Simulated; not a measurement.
# AuSb₂: crystal structure

AuSb₂, cubic, space group Pa3̄ (No. 205), with a = 6.787 Å. This is the relaxed structure, by PBE.

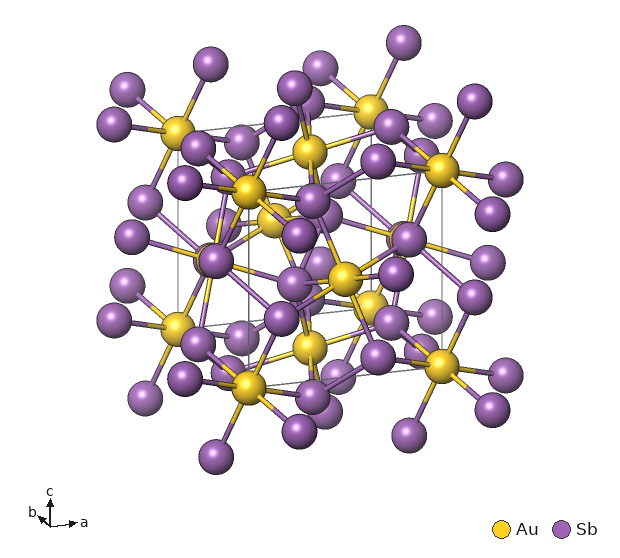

The frame is the conventional cell. Atoms beyond the cell are drawn where they complete the neighbours of those inside.

## Questions

1. By how many Sb atoms is Au surrounded, and in which shape?
2. And seen from Sb: to which atoms is it bound?

## Answers

1. Six Sb, at the corners of an octahedron, 2.82 Å away.
2. To three Au and one Sb.

Cost of the run (cell relaxation, PBE, Sb2Au, 12 atoms, k-mesh 6×6×6, cutoff 420 eV): 93 s of wall time on 4 threads of Arm Neoverse V1, shared host.
